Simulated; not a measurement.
# Neighbours in Sr, shell by shell

Sr (space group Im3̄m, No. 229); a = 4.806 Å. The picture shows the structure after relaxing cell and atoms with r²SCAN.

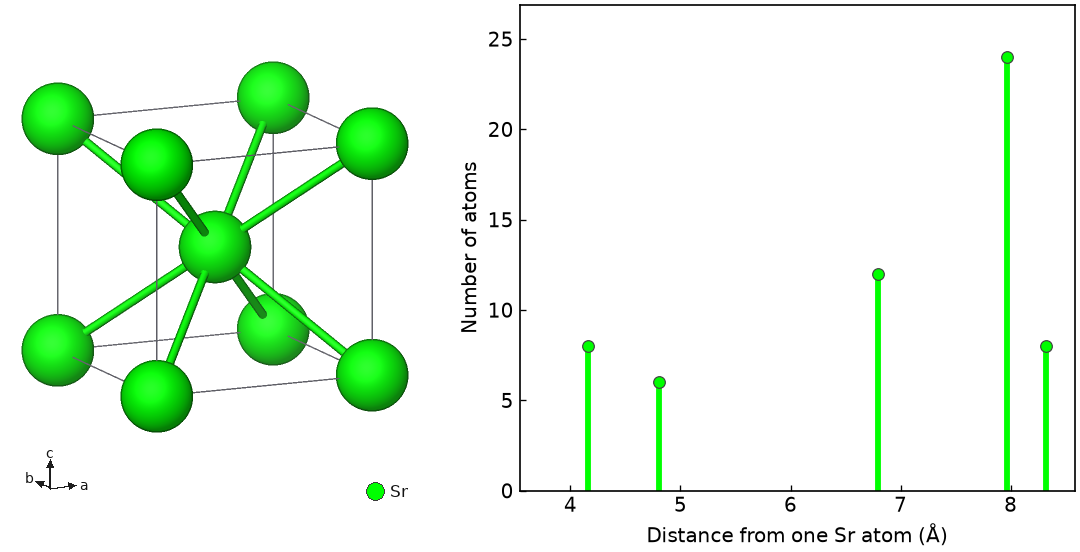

Counting outward from one Sr, the atoms come in shells: 8 Sr at 4.16 Å, 6 Sr at 4.81 Å, 12 Sr at 6.80 Å and 24 Sr at 7.97 Å. Eight nearest neighbours with six more only 15 % farther out mark a body-centred cubic lattice. These are the distances at which a pair distribution function of the crystal peaks.

| distance (Å) | element | atoms |
| --- | --- | --- |
| 4.162 | Sr | 8 |
| 4.806 | Sr | 6 |
| 6.796 | Sr | 12 |
| 7.969 | Sr | 24 |
| 8.324 | Sr | 8 |

This is not the usual form of Sr, which has the space group Fm3̄m.

Run time: 20 s on 4 threads of Arm Neoverse N1, shared host (cell relaxation, r2SCAN, Sr, 1 atom, k-mesh 12×12×12, cutoff 500 eV).
